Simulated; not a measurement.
# C₆H₁₈FHfN₃: a spread of methods and bases

How do the results and run time of C₆H₁₈FHfN₃ respond when the settings are drawn wide?

Computed with an electronic-structure code, Gaussian basis. Level: the settings change from run to run.

## Step 1: The geometry

The structure was relaxed beforehand with PBE0-D4 in a triple-zeta def2 set. Hf takes a core potential in def2 sets; no spin-orbit term is included.

SMILES `C[N](C)[Hf]([F])([N](C)C)[N](C)C`, 29 atoms, charge 0, spin multiplicity 1.

Atoms are counted from 1 here; the program's logs count them from 0.

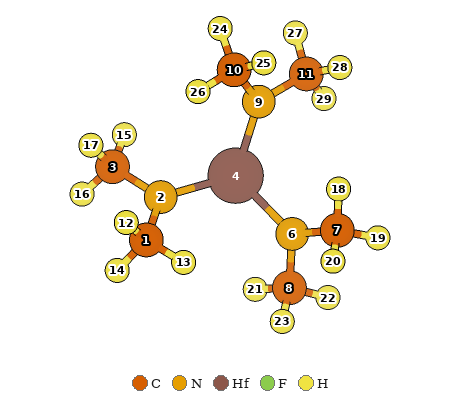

The geometry (carbon orange, nitrogen amber, hafnium brown, fluorine green, hydrogen yellow); atoms are numbered from 1 in the order of the file.

## Step 2: B3LYP5/x2c-TZVPPall

Set apart from the defaults: atoms shaken by 0.03 Å, relativity set to scalar.

File in.yaml:

```yaml
crystal:
  periodic: [false, false, false]
  atoms:
    - {symbol: C, position_ang: [0.311485, 1.012089, 2.608890]}
    - {symbol: N, position_ang: [0.249139, 1.401063, 1.248811]}
    - {symbol: C, position_ang: [0.726676, 2.737459, 1.030564]}
    - {symbol: Hf, position_ang: [-0.562144, 0.526265, -0.383832]}
    - {symbol: F, position_ang: [-1.837793, 1.629657, -1.371051]}
    - {symbol: N, position_ang: [-1.483756, -1.245450, 0.210210]}
    - {symbol: C, position_ang: [-1.036096, -2.577785, 0.039556]}
    - {symbol: C, position_ang: [-2.716521, -1.110139, 0.886952]}
    - {symbol: N, position_ang: [1.004438, -0.075334, -1.611852]}
    - {symbol: C, position_ang: [2.441508, -0.014117, -1.344867]}
    - {symbol: C, position_ang: [0.717871, -0.540010, -2.928683]}
    - {symbol: H, position_ang: [1.365134, 0.994017, 2.938220]}
    - {symbol: H, position_ang: [-0.043553, -0.071177, 2.704939]}
    - {symbol: H, position_ang: [-0.265140, 1.685165, 3.322467]}
    - {symbol: H, position_ang: [0.658550, 3.056172, -0.034112]}
    - {symbol: H, position_ang: [0.192983, 3.516606, 1.684220]}
    - {symbol: H, position_ang: [1.823880, 2.864513, 1.329011]}
    - {symbol: H, position_ang: [-0.053822, -2.670321, -0.339324]}
    - {symbol: H, position_ang: [-1.815613, -3.170908, -0.468028]}
    - {symbol: H, position_ang: [-0.960803, -3.187773, 1.135333]}
    - {symbol: H, position_ang: [-2.953718, -0.021919, 0.988128]}
    - {symbol: H, position_ang: [-3.513812, -1.553332, 0.314141]}
    - {symbol: H, position_ang: [-2.654219, -1.490076, 1.919456]}
    - {symbol: H, position_ang: [2.932148, 0.664188, -2.097687]}
    - {symbol: H, position_ang: [2.921417, -0.976775, -1.451600]}
    - {symbol: H, position_ang: [2.618265, 0.438694, -0.347286]}
    - {symbol: H, position_ang: [1.163236, 0.083948, -3.681125]}
    - {symbol: H, position_ang: [1.099060, -1.564600, -3.097926]}
    - {symbol: H, position_ang: [-0.295675, -0.520373, -3.013600]}
basis:
  gaussian: {orbitals: x2c-TZVPPall}
hamiltonian: {xc: {name: B3LYP5}, pseudopotentials: {relativity: scalar}}
output: {forces: true}
```

The run is started by

```sh
> dft run in.yaml --threads 11 --pin off --events-out ev --progress --plain --max-ram 166912MiB --backend cuda --devices 0, --max-vram 75GiB
```

The log of the run, cut to the lines that bear on the results:

```text
Functional definition: B3LYP5
  name "B3LYP5"
  cite "Stephens, Devlin, Chabalowski & Frisch, J. Phys. Chem. 98, 11623 (1994) doi:10.1021/j100096a001"
  cite "Becke, Phys. Rev. A 38, 3098 (1988) doi:10.1103/PhysRevA.38.3098"
  cite "Lee, Yang & Parr, Phys. Rev. B 37, 785 (1988) doi:10.1103/PhysRevB.37.785"
  cite "Vosko, Wilk & Nusair, Can. J. Phys. 58, 1200 (1980) doi:10.1139/p80-159"
[...]
3699 factors; their error is unknown
[...]
mean field -424068.84216895 eV, -15584.2425055236 hartree, gradient 2.2e-5 eV, S^2 0.000000; 0 other end points of the search recorded, 0 dependent functions left out
[...]
reference -424068.84263769 eV, -15584.2425227495 hartree; 78, 78 occupied and 581, 581 virtual orbitals, 3699 factors
Total energy: -424068.84263769 eV, -15584.2425227495 hartree
Relativity: scalar
Atom 0 at     0.311485     1.012089     2.608890 Å, force    -0.200685    -1.503532     1.384427 eV/Å
Atom 1 at     0.249139     1.401063     1.248811 Å, force    -0.445043     0.488966    -0.669484 eV/Å
Atom 2 at     0.726676     2.737459     1.030564 Å, force     0.946671     1.698022     0.766587 eV/Å
Atom 3 at    -0.562144     0.526265    -0.383832 Å, force     0.060750    -1.282539    -0.728583 eV/Å
Atom 4 at    -1.837793     1.629657    -1.371051 Å, force     0.186636    -0.061793     0.186983 eV/Å
Atom 5 at    -1.483756    -1.245450     0.210210 Å, force     1.939793     1.429750    -0.659643 eV/Å
[...]
Atom 13 at    -0.265140     1.685165     3.322467 Å, force     0.468100    -0.689360    -0.757759 eV/Å
Atom 14 at     0.658550     3.056172    -0.034112 Å, force    -0.087324    -0.150607     0.554096 eV/Å
Atom 15 at     0.192983     3.516606     1.684220 Å, force     0.359610    -0.890621    -0.921157 eV/Å
Atom 16 at     1.823880     2.864513     1.329011 Å, force    -1.029159    -0.293513    -0.411981 eV/Å
Atom 17 at    -0.053822    -2.670321    -0.339324 Å, force     0.764577    -0.001936    -0.879589 eV/Å
Atom 18 at    -1.815613    -3.170908    -0.468028 Å, force     0.534108    -0.114235    -0.367247 eV/Å
Atom 19 at    -0.960803    -3.187773     1.135333 Å, force    -0.161596     1.467740    -2.229525 eV/Å
Atom 20 at    -2.953718    -0.021919     0.988128 Å, force    -0.111754    -0.570222    -0.027898 eV/Å
Atom 21 at    -3.513812    -1.553332     0.314141 Å, force    -0.724218    -0.438455     0.056210 eV/Å
Atom 22 at    -2.654219    -1.490076     1.919456 Å, force    -0.305431    -0.237090    -0.170739 eV/Å
Atom 23 at     2.932148     0.664188    -2.097687 Å, force    -0.213269    -0.432098     0.501185 eV/Å
Atom 24 at     2.921417    -0.976775    -1.451600 Å, force     0.176436    -0.483074     0.212069 eV/Å
Atom 25 at     2.618265     0.438694    -0.347286 Å, force     0.067668    -0.526532    -0.506259 eV/Å
Atom 26 at     1.163236     0.083948    -3.681125 Å, force     0.245438     0.501350    -0.645112 eV/Å
Atom 27 at     1.099060    -1.564600    -3.097926 Å, force    -0.208404     0.106731     0.004333 eV/Å
Atom 28 at    -0.295675    -0.520373    -3.013600 Å, force    -3.013449    -0.242647    -0.931126 eV/Å
Dipole moment:     0.291577    -0.102532     0.219295 e Å
```

Run time: 4.9 s. Hardware: 1 × H100 with 11 threads of AMD EPYC 7R13, shared host.

Largest force 4.265 eV/Å, dipole 1.82 D.

## Step 3: r2SCANh/def2-SVP

Set apart from the defaults: D4 dispersion, the search for lower states set to light.

File in.yaml:

```yaml
crystal:
  periodic: [false, false, false]
  atoms:
    - {symbol: C, position_ang: [0.328182, 1.010503, 2.593490]}
    - {symbol: N, position_ang: [0.233933, 1.436018, 1.221058]}
    - {symbol: C, position_ang: [0.729075, 2.779458, 1.025443]}
    - {symbol: Hf, position_ang: [-0.535428, 0.490761, -0.411940]}
    - {symbol: F, position_ang: [-1.783413, 1.633235, -1.372163]}
    - {symbol: N, position_ang: [-1.438452, -1.215979, 0.238936]}
    - {symbol: C, position_ang: [-1.048526, -2.594982, 0.097733]}
    - {symbol: C, position_ang: [-2.708586, -1.068586, 0.912215]}
    - {symbol: N, position_ang: [1.030763, -0.059571, -1.593521]}
    - {symbol: C, position_ang: [2.450309, 0.003777, -1.360416]}
    - {symbol: C, position_ang: [0.710428, -0.552120, -2.913810]}
    - {symbol: H, position_ang: [1.370578, 1.007536, 2.946106]}
    - {symbol: H, position_ang: [-0.065458, -0.001657, 2.708527]}
    - {symbol: H, position_ang: [-0.237430, 1.672832, 3.266370]}
    - {symbol: H, position_ang: [0.632722, 3.089059, -0.023253]}
    - {symbol: H, position_ang: [0.177588, 3.514985, 1.629103]}
    - {symbol: H, position_ang: [1.793636, 2.865327, 1.289396]}
    - {symbol: H, position_ang: [-0.093046, -2.671164, -0.425690]}
    - {symbol: H, position_ang: [-1.793015, -3.174082, -0.469535]}
    - {symbol: H, position_ang: [-0.935697, -3.086325, 1.075900]}
    - {symbol: H, position_ang: [-2.994184, -0.011870, 0.993711]}
    - {symbol: H, position_ang: [-3.521632, -1.580367, 0.376837]}
    - {symbol: H, position_ang: [-2.678693, -1.473316, 1.934792]}
    - {symbol: H, position_ang: [2.955229, 0.655959, -2.089183]}
    - {symbol: H, position_ang: [2.918431, -0.989071, -1.438380]}
    - {symbol: H, position_ang: [2.657346, 0.392347, -0.360988]}
    - {symbol: H, position_ang: [1.139364, 0.079347, -3.705538]}
    - {symbol: H, position_ang: [1.080958, -1.576283, -3.069278]}
    - {symbol: H, position_ang: [-0.374972, -0.575771, -3.075930]}
basis:
  gaussian: {orbitals: def2-SVP}
hamiltonian: {xc: {name: r2SCANh}, dispersion: d4}
scf: {lower_state_search: light}
```

The run is started by

```sh
> dft run in.yaml --threads 11 --pin off --events-out ev --progress --plain --max-ram 166912MiB --backend cpu
```

The log of the run, cut to the lines that bear on the results:

```text
Functional definition: r2SCANh
  name "r2SCANh"
  cite "Bursch, Neugebauer, Ehlert & Grimme, J. Chem. Phys. 156, 134105 (2022) doi:10.1063/5.0086040"
  cite "Furness, Kaplan, Ning, Perdew & Sun, J. Phys. Chem. Lett. 11, 8208 (2020) doi:10.1021/acs.jpclett.0c02405"
  cite "Furness, Kaplan, Ning, Perdew & Sun, J. Phys. Chem. Lett. 11, 9248 (2020) doi:10.1021/acs.jpclett.0c03077"
  parent r2scan
[...]
2970 factors; their error is unknown
[...]
mean field -14995.42873551 eV, -551.0718417633 hartree, gradient 7.8e-5 eV, S^2 0.000000; 0 other end points of the search recorded, 0 dependent functions left out
reference -14995.42875898 eV, -551.0718426258 hartree; 48, 48 occupied and 214, 214 virtual orbitals, 2970 factors
Total energy: -14995.66176121 eV, -551.0804052998 hartree
```

Run time: 4.3 s. Hardware: 11 threads of AMD EPYC 7R13, shared host.

## Step 4: r2SCAN/def2-mTZVP

Options: relativity set to none, high accuracy.

Edit in.yaml of step 3 so:

```diff
@@ -33,4 +33,5 @@
 basis:
-  gaussian: {orbitals: def2-SVP}
-hamiltonian: {xc: {name: r2SCANh}, dispersion: d4}
-scf: {lower_state_search: light}
+  gaussian: {orbitals: def2-mTZVP}
+hamiltonian: {xc: {name: r2SCAN}, pseudopotentials: {relativity: none}}
+accuracy: high
+output: {forces: true}
```

The run is started by

```sh
> dft run in.yaml --threads 11 --pin off --events-out ev --progress --plain --max-ram 166912MiB --backend cuda --devices 0, --max-vram 75GiB
```

The log of the run, cut to the lines that bear on the results:

```text
Functional definition: r2SCAN
  name "r2SCAN"
  cite "Furness, Kaplan, Ning, Perdew & Sun, J. Phys. Chem. Lett. 11, 8208 (2020) doi:10.1021/acs.jpclett.0c02405"
  cite "Furness, Kaplan, Ning, Perdew & Sun, J. Phys. Chem. Lett. 11, 9248 (2020) doi:10.1021/acs.jpclett.0c03077"
  parent r2scan
[...]
6077 factors; integrals over basis functions are off by at most 1.8e-6 eV
[...]
mean field -15010.55754628 eV, -551.6278153046 hartree, gradient 3.7e-8 eV, S^2 0.000000; 0 other end points of the search recorded, 0 dependent functions left out
[...]
reference -15010.55754785 eV, -551.6278153622 hartree; 48, 48 occupied and 232, 232 virtual orbitals, 6077 factors
Total energy: -15010.55754785 eV, -551.6278153622 hartree
Atom 0 at     0.328182     1.010503     2.593490 Å, force     0.008057    -0.076574     0.214504 eV/Å
[...]
Atom 19 at    -0.935697    -3.086325     1.075900 Å, force     0.003497    -0.029785     0.042571 eV/Å
Atom 20 at    -2.994184    -0.011870     0.993711 Å, force    -0.017875     0.039258     0.007894 eV/Å
Atom 21 at    -3.521632    -1.580367     0.376837 Å, force    -0.043453    -0.023529    -0.014401 eV/Å
Atom 22 at    -2.678693    -1.473316     1.934792 Å, force    -0.006662    -0.020049     0.045244 eV/Å
Atom 23 at     2.955229     0.655959    -2.089183 Å, force     0.033712     0.028973    -0.035331 eV/Å
Atom 24 at     2.918431    -0.989071    -1.438380 Å, force     0.028743    -0.043214    -0.005825 eV/Å
Atom 25 at     2.657346     0.392347    -0.360988 Å, force     0.008559     0.009045     0.026581 eV/Å
Atom 26 at     1.139364     0.079347    -3.705538 Å, force     0.018762     0.019894    -0.043790 eV/Å
Atom 27 at     1.080958    -1.576283    -3.069278 Å, force     0.017843    -0.044220    -0.014878 eV/Å
Atom 28 at    -0.374972    -0.575771    -3.075930 Å, force    -0.041435    -0.004827    -0.013928 eV/Å
Dipole moment:     0.277293    -0.254101     0.213331 e Å
```

Run time: 6.5 s. Hardware: 1 × H100 with 11 threads of AMD EPYC 7R13, shared host.

Largest force 0.292 eV/Å, dipole 2.08 D.

## Step 5: B97/def2-TZVPD

Set apart from the defaults: atoms shaken by 0.03 Å, the search for lower states set to off.

File in.yaml:

```yaml
crystal:
  periodic: [false, false, false]
  atoms:
    - {symbol: C, position_ang: [0.350296, 1.022552, 2.523113]}
    - {symbol: N, position_ang: [0.220316, 1.439987, 1.258002]}
    - {symbol: C, position_ang: [0.696328, 2.781304, 1.044295]}
    - {symbol: Hf, position_ang: [-0.544468, 0.505698, -0.389397]}
    - {symbol: F, position_ang: [-1.823124, 1.634910, -1.352174]}
    - {symbol: N, position_ang: [-1.391630, -1.240785, 0.204146]}
    - {symbol: C, position_ang: [-1.071178, -2.610018, 0.094203]}
    - {symbol: C, position_ang: [-2.642903, -1.035586, 0.926577]}
    - {symbol: N, position_ang: [1.044207, -0.090959, -1.555595]}
    - {symbol: C, position_ang: [2.452266, 0.038798, -1.371555]}
    - {symbol: C, position_ang: [0.691450, -0.530174, -2.872252]}
    - {symbol: H, position_ang: [1.372207, 1.008749, 2.926863]}
    - {symbol: H, position_ang: [-0.043205, -0.009952, 2.721397]}
    - {symbol: H, position_ang: [-0.224127, 1.647483, 3.262892]}
    - {symbol: H, position_ang: [0.640532, 3.126942, 0.013686]}
    - {symbol: H, position_ang: [0.175228, 3.532729, 1.629114]}
    - {symbol: H, position_ang: [1.762172, 2.906138, 1.325925]}
    - {symbol: H, position_ang: [-0.111784, -2.640233, -0.422896]}
    - {symbol: H, position_ang: [-1.815361, -3.151225, -0.450514]}
    - {symbol: H, position_ang: [-0.921427, -3.090478, 1.076105]}
    - {symbol: H, position_ang: [-3.017855, -0.065788, 0.947069]}
    - {symbol: H, position_ang: [-3.473583, -1.572406, 0.359159]}
    - {symbol: H, position_ang: [-2.632004, -1.485063, 1.947923]}
    - {symbol: H, position_ang: [3.006248, 0.660958, -2.080468]}
    - {symbol: H, position_ang: [2.913379, -0.995699, -1.458599]}
    - {symbol: H, position_ang: [2.636013, 0.332128, -0.320538]}
    - {symbol: H, position_ang: [1.147516, 0.056197, -3.686799]}
    - {symbol: H, position_ang: [1.105383, -1.603454, -3.016373]}
    - {symbol: H, position_ang: [-0.373460, -0.590675, -3.059920]}
basis:
  gaussian: {orbitals: def2-TZVPD}
hamiltonian: {xc: {name: B97}}
scf: {lower_state_search: off}
output: {forces: true}
```

The command is unchanged.

The log of the run, cut to the lines that bear on the results:

```text
Functional definition: B97
  name "B97"
  cite "Becke, J. Chem. Phys. 107, 8554 (1997) doi:10.1063/1.475007"
[...]
      + integral(e_c_pw_opposite_spin*poly(b97_u_opposite, cos0, cos1, cos2))
[...]
3112 factors; their error is unknown
[...]
mean field -15014.27936453 eV, -551.7645896023 hartree, gradient 6.3e-6 eV, S^2 0.000000; 0 other end points of the search recorded, 0 dependent functions left out
[...]
reference -15014.27941869 eV, -551.7645915929 hartree; 48, 48 occupied and 530, 530 virtual orbitals, 3112 factors
Total energy: -15014.27941869 eV, -551.7645915929 hartree
Atom 0 at     0.350296     1.022552     2.523113 Å, force    -0.599128    -1.765816     4.988739 eV/Å
Atom 1 at     0.220316     1.439987     1.258002 Å, force    -0.341938     0.981069    -3.851636 eV/Å
Atom 2 at     0.696328     2.781304     1.044295 Å, force     0.938526     0.599161     0.069296 eV/Å
[...]
Atom 21 at    -3.473583    -1.572406     0.359159 Å, force     0.617985     0.213044     0.614965 eV/Å
Atom 22 at    -2.632004    -1.485063     1.947923 Å, force     0.087628     0.407060    -0.362577 eV/Å
Atom 23 at     3.006248     0.660958    -2.080468 Å, force    -0.233493     0.390947    -0.086531 eV/Å
Atom 24 at     2.913379    -0.995699    -1.458599 Å, force    -0.105936     0.755512    -0.019293 eV/Å
Atom 25 at     2.636013     0.332128    -0.320538 Å, force     0.212202     0.224353    -0.525115 eV/Å
Atom 26 at     1.147516     0.056197    -3.686799 Å, force    -0.087903     0.182197     0.128647 eV/Å
Atom 27 at     1.105383    -1.603454    -3.016373 Å, force    -0.604128     1.169461    -0.043305 eV/Å
Atom 28 at    -0.373460    -0.590675    -3.059920 Å, force    -0.492261     0.087552     0.085419 eV/Å
Dipole moment:     0.225049    -0.169390     0.165931 e Å
Checks for a lower state left out: stability, starts, cluster_reference, orbital_swaps, neighbouring_geometries, increment
```

It took 4.1 s on 1 × H100 with 11 threads of AMD EPYC 7R13, shared host.

Largest force 5.326 eV/Å, dipole 1.57 D.

## Step 6: wB97M-V/x2c-TZVPPall

Options: coordinates scaled by 1.12.

File in.yaml:

```yaml
crystal:
  periodic: [false, false, false]
  atoms:
    - {symbol: C, position_ang: [0.367564, 1.131763, 2.904708]}
    - {symbol: N, position_ang: [0.262005, 1.608340, 1.367585]}
    - {symbol: C, position_ang: [0.816563, 3.112993, 1.148497]}
    - {symbol: Hf, position_ang: [-0.599679, 0.549652, -0.461373]}
    - {symbol: F, position_ang: [-1.997422, 1.829223, -1.536823]}
    - {symbol: N, position_ang: [-1.611066, -1.361897, 0.267609]}
    - {symbol: C, position_ang: [-1.174349, -2.906379, 0.109461]}
    - {symbol: C, position_ang: [-3.033616, -1.196816, 1.021681]}
    - {symbol: N, position_ang: [1.154455, -0.066719, -1.784744]}
    - {symbol: C, position_ang: [2.744346, 0.004230, -1.523666]}
    - {symbol: C, position_ang: [0.795679, -0.618374, -3.263468]}
    - {symbol: H, position_ang: [1.535048, 1.128441, 3.299639]}
    - {symbol: H, position_ang: [-0.073313, -0.001856, 3.033550]}
    - {symbol: H, position_ang: [-0.265921, 1.873572, 3.658334]}
    - {symbol: H, position_ang: [0.708648, 3.459746, -0.026044]}
    - {symbol: H, position_ang: [0.198898, 3.936783, 1.824596]}
    - {symbol: H, position_ang: [2.008872, 3.209166, 1.444124]}
    - {symbol: H, position_ang: [-0.104212, -2.991703, -0.476773]}
    - {symbol: H, position_ang: [-2.008177, -3.554971, -0.525879]}
    - {symbol: H, position_ang: [-1.047980, -3.456683, 1.205008]}
    - {symbol: H, position_ang: [-3.353486, -0.013294, 1.112956]}
    - {symbol: H, position_ang: [-3.944228, -1.770011, 0.422058]}
    - {symbol: H, position_ang: [-3.000137, -1.650114, 2.166967]}
    - {symbol: H, position_ang: [3.309856, 0.734674, -2.339885]}
    - {symbol: H, position_ang: [3.268642, -1.107760, -1.610985]}
    - {symbol: H, position_ang: [2.976227, 0.439428, -0.404307]}
    - {symbol: H, position_ang: [1.276087, 0.088868, -4.150202]}
    - {symbol: H, position_ang: [1.210673, -1.765437, -3.437591]}
    - {symbol: H, position_ang: [-0.419968, -0.644864, -3.445042]}
basis:
  gaussian: {orbitals: x2c-TZVPPall}
hamiltonian: {xc: {name: wB97M-V}}
output: {forces: true}
```

Launched as before.

The log of the run, cut to the lines that bear on the results:

```text
Functional definition: wB97M-V
  name "wB97M-V"
  cite "Mardirossian & Head-Gordon, J. Chem. Phys. 144, 214110 (2016) doi:10.1063/1.4952647"
  cite "Becke, J. Chem. Phys. 107, 8554 (1997) doi:10.1063/1.475007"
  cite "Vydrov & Van Voorhis, J. Chem. Phys. 133, 244103 (2010) doi:10.1063/1.3521275"
  # Of w^i u^j: cxij and so on, Table III.
[...]
  gx(w, u) = 1 - cx + cx01*u + cx10*w
  gss(w, u) = css00 + css04*u^4 + css10*w + css20*w^2 + css43*w^4*u^3
  gos(w, u) = cos00 + cos10*w + (cos20 + cos21*u)*w^2 + (cos60 + cos61*u)*w^6
[...]
      + integral(e_c_pw_mod_opposite_spin*gos(b97_w_opposite, b97_u_opposite)) + vv10(b, c)
3661 factors; their error is unknown
836 factors; integrals over basis functions are off by at most 9.0e-6 eV
[...]
Atom 19 at    -1.047980    -3.456683     1.205008 Å, force    -0.369457     1.593075    -2.789915 eV/Å
Atom 20 at    -3.353486    -0.013294     1.112956 Å, force     1.018717    -3.021891    -0.345918 eV/Å
Atom 21 at    -3.944228    -1.770011     0.422058 Å, force     2.485932     1.461925     1.465220 eV/Å
Atom 22 at    -3.000137    -1.650114     2.166967 Å, force     0.060385     1.148968    -3.016328 eV/Å
Atom 23 at     3.309856     0.734674    -2.339885 Å, force    -1.632775    -1.874860     2.069080 eV/Å
Atom 24 at     3.268642    -1.107760    -1.610985 Å, force    -1.530816     2.841596     0.199168 eV/Å
Atom 25 at     2.976227     0.439428    -0.404307 Å, force    -0.850276    -1.131528    -2.934422 eV/Å
Atom 26 at     1.276087     0.088868    -4.150202 Å, force    -1.203534    -1.762342     2.430789 eV/Å
Atom 27 at     1.210673    -1.765437    -3.437591 Å, force    -1.030744     2.999969     0.599085 eV/Å
Atom 28 at    -0.419968    -0.644864    -3.445042 Å, force     3.130959     0.152005     0.677178 eV/Å
Dipole moment:     0.347466    -0.318254     0.267186 e Å
```

It took 7.5 s on 1 × H100 with 11 threads of AMD EPYC 7R13, shared host.

Largest force 3.753 eV/Å, dipole 2.60 D.

(Part 1 of 2 ends here.)
